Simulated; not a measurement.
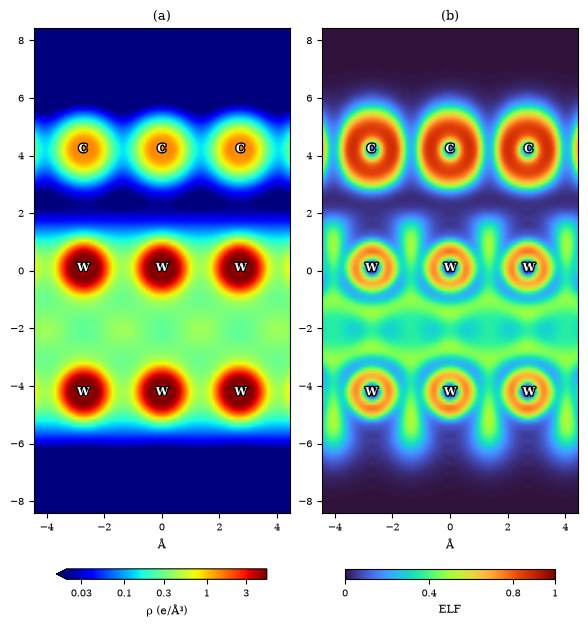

Figure. W3C (slab). (a) valence electron density; (b) ELF on the (100) plane of the calculation cell, a cut from vacuum to vacuum.

Level of theory: DFT PBEsol, scalar-relativistic, plane waves, PAW.

In a PAW calculation such maps are meaningful between the atoms, not at the nuclei.

Input file:

```
crystal:
  lattice:
    - [2.7317561349, 0.0, 0.0]
    - [-0.9105853783, 2.5755243833, 0.0]
    - [0.0, 0.0, 21.3158546942]
  atoms:
    - { symbol: W, position: [0.5, 0.5, 0.1876537468] }
    - { symbol: W, position: [0.0, 0.0, 0.2888907691] }
    - { symbol: W, position: [0.5, 0.5, 0.3901253228] }
    - { symbol: C, position: [0.5, 0.5, 0.5838778164] }
basis:
  ecutwfc: 420
kpoints:
  mp_grid: { grid: [10, 10, 1] }
hamiltonian:
  xc: pbesol
scf:
  occupations: { method: gaussian, width: 0.1 }
output:
  forces: true
  eigenvalues: true
  write_density: true
  write_potential: true
  elf: true
  volumetric_format: npy
efield:
  axis: 3
  dipole_correction: true
  ramp_width: 0.04
```

Launched as:

```sh
dft run input.yaml --threads 1 --pin off --max-ram 3072MiB --backend cpu --events-out ev --progress --plain --runs-dir out
```

> What do the fields say about this system?

- The plane passes through W and C nuclei.
- C–C (2.73 Å): the density is about 0.15 e/Å³ at the midpoint; the ELF peaks at about 0.90 in the valence shell of C, 0.7 Å from its nucleus, and drops to about 0.25 between the two atoms.
- W–W (2.73 Å): the density is about 0.43 e/Å³ at the midpoint; the ELF is about 0.40 at the midpoint.
- The density dies away to nearly zero in the vacuum.
- The features right at W lie inside the PAW spheres, where the map follows smoothed inner orbitals and isn't to be read closely.

> Metal or insulator at this level of theory?

It is metallic or semimetallic at this level of theory: no gap opens.

Cost: the PBEsol single point behind this (4 atoms in its input) took 20 s on one thread of Intel Xeon Platinum 8375C (Ice Lake), with a peak memory of 0.51 GiB. The host was shared, so the time is rough. The program was a development build.
